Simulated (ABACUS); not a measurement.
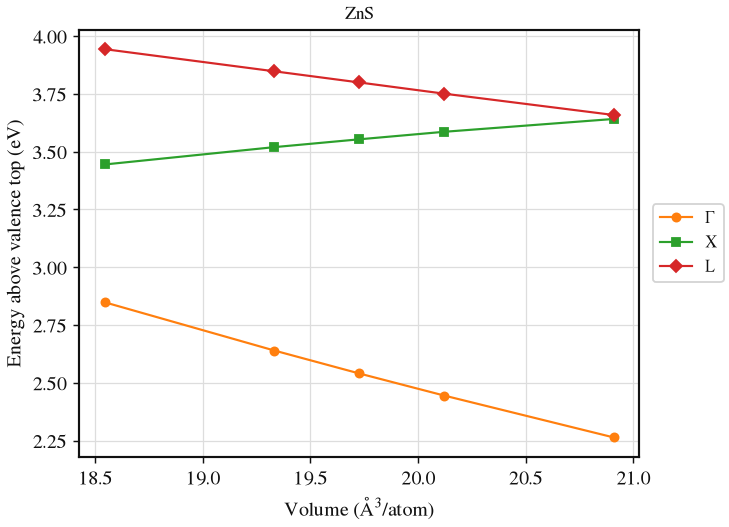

Lowest conduction level at each named k point, counted from the valence-band top at Γ.

System: zincblende ZnS, space group F-43m (No. 216), 2 atoms in the primitive cell. The cell is scaled uniformly. ABACUS; M06-L, SG15 ONCV 1.2 PBE, no spin polarisation, no spin-orbit coupling, 6×6×6 k mesh, 1320 eV cutoff, Fermi-Dirac smearing of 0.05 eV.

How does each level move from 18.54 Å³/atom to 20.91 Å³/atom?

Answer. Γ falls by 0.59 eV, X rises by 0.20 eV and L falls by 0.28 eV.

What are the deformation potentials dE/d ln V?

Answer. Straight lines against ln V have slopes of −4.9 eV at Γ, +1.6 eV at X and −2.4 eV at L.

Which of these conduction levels is lowest, and does that change?

Answer. The lowest is the one at Γ, over the whole range, so among these points the gap stays direct.

The values:
| volume | Γ (eV) | X (eV) | L (eV) |
| --- | --- | --- | --- |
| 18.54 Å³/atom | 2.85 | 3.44 | 3.94 |
| 19.33 Å³/atom | 2.64 | 3.52 | 3.85 |
| 19.73 Å³/atom | 2.54 | 3.55 | 3.80 |
| 20.12 Å³/atom | 2.44 | 3.59 | 3.75 |
| 20.91 Å³/atom | 2.26 | 3.64 | 3.66 |

The potentials were made for another functional.

Wall times with 2 atoms in the input: M06-L equation of state (4 runs), 29 to 35 s each; M06-L band structure, 40 s. They ran on 4 MPI ranks of Intel Xeon Platinum 8488C (Sapphire Rapids). Launch command of the longest: `OMP_NUM_THREADS=1 mpirun -np 4 abacus > log`. Each time covers all that its run computed. The hosts were shared with other jobs, which can slow a run.
